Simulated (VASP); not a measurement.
# Bands of CsH along high-symmetry lines under strain

CsH, cubic, space group Pm3̄m (No. 221); a = 3.818 Å. An LDA calculation by VASP (8 × 8 × 8 k-points). Changes of the cell edges count from the unstrained cell. Each panel has its zero at its own valence-band top.

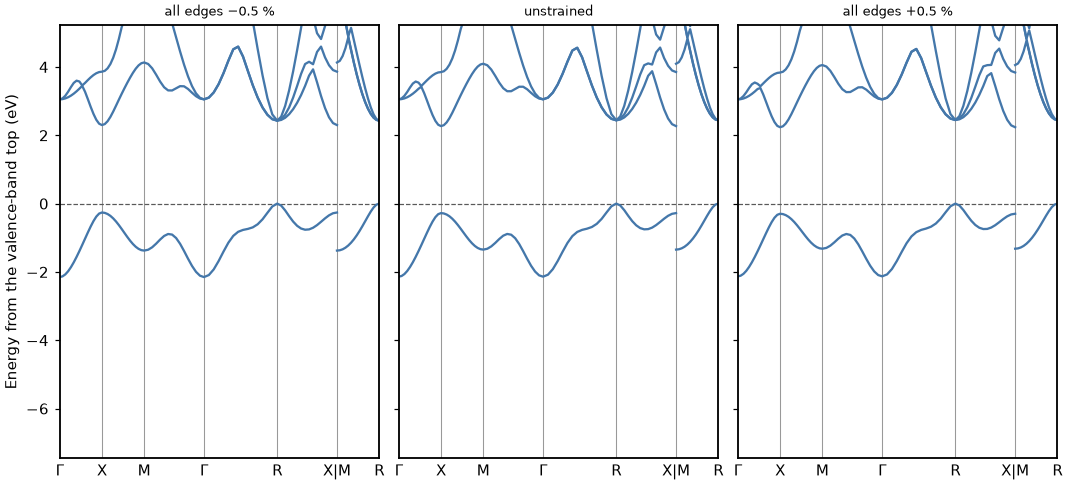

| cell | gap on the path (eV) | smallest vertical gap (eV) | valence top | conduction bottom |
| --- | --- | --- | --- | --- |
| all edges −0.5 % | 2.30 | 2.43 | R | X |
| unstrained | 2.27 | 2.44 | R | X |
| all edges +0.5 % | 2.24 | 2.45 | R | X |

The gap on this path is largest at all edges −0.5 %, 2.30 eV, and smallest at all edges +0.5 %, 2.24 eV. Gaps from LDA tend to fall short of measured ones, often by a third or more. The run leaves out spin–orbit coupling, which splits some of these bands by up to a few tenths of an eV. The structure is taken as given: this run doesn't tell whether it is the form that the compound takes at room conditions.

Measured cost of the runs behind these results (VASP, SCF and bands, LDA, CsH, 2 atoms, k-mesh 8×8×8, cutoff 400 eV): 3 runs, 12 to 13 s each, on 4 MPI ranks of AMD EPYC 7R43 (Zen 3), shared host.
